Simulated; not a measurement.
# Relaxation around Ag on the Ca site in CaF₂

Ag on the Ca site in CaF₂, a crystal with space group Fm3̄m: neutral, in a supercell of 81 atoms whose total spin moment was set to 1 μB. The atoms were relaxed with PBEsol.

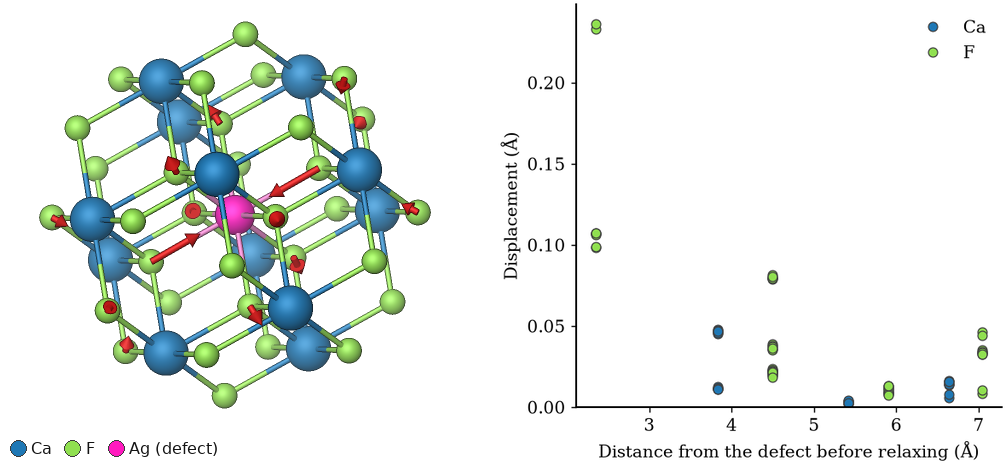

Left: the surroundings of the defect before relaxing, with arrows 6 times as long as the displacements. Right: how far each other atom moves.

The nearest neighbours of the Ag atom are eight F. Some of them move toward it and others away: F from 2.35 Å to 2.11–2.45 Å. The largest displacement of another atom is 0.24 Å; beyond 5.7 Å, half the shortest distance between a defect and its periodic image, no atom moves by more than 0.05 Å.

Measured cost: 3.6 min on 8 threads of Arm Neoverse V2, shared host (relaxation of atoms, PBEsol, spin-polarised, Ca26AgF54, 81 atoms, k-mesh 1×1×1, cutoff 420 eV).
